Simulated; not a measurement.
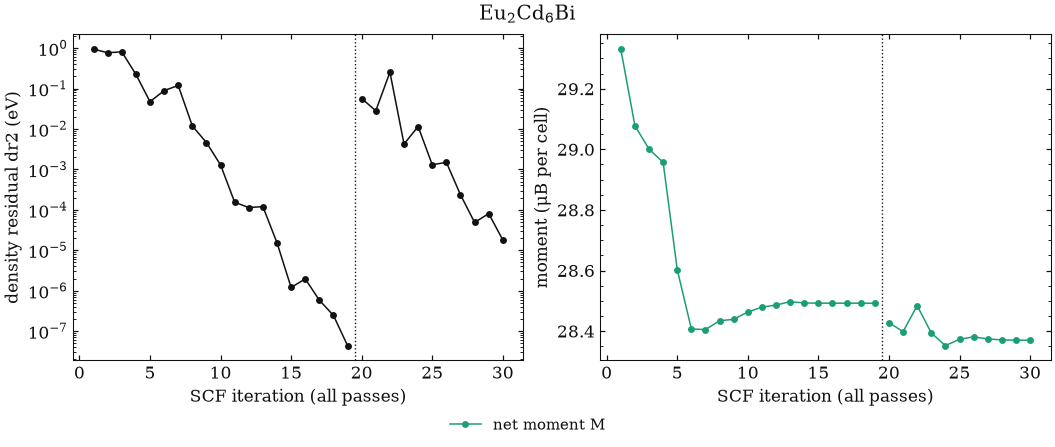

Plot: SCF iterations of a calculation: density residual dr2, magnetic moments. Eu2Cd6Bi (18 atoms in the cell); DFT PBE, scalar-relativistic, plane waves, PAW; cutoff 420 eV, 4×4×4 k-mesh, Gaussian smearing of 0.05 eV, collinear spins. Each stretch between dotted lines is the SCF of one geometry step of a relaxation. The run starts from the density of an earlier run. dr2 is the charge part; the magnetisation has a residual of its own.

It did not finish: the time limit cut it off after 30 iterations in all. There are 2 passes, of 19 and 11 iterations. In pass 2, the residual goes from 0.06 at the first step to 1.8 × 10⁻⁵ at the last. The residual starts near 0.9 and ends near 2 × 10⁻⁵ eV. The net moment goes from 29.3 to 28.4 μB per cell, though in an unconverged run this needn't be final.

Run time: the PBE cell relaxation behind this (18 atoms in its input) was stopped at its time limit after 9.5 min of wall time on 8 threads of Arm Neoverse V1, with a peak memory of 7.4 GiB. The host was shared, so the time is rough. The program was a development build.
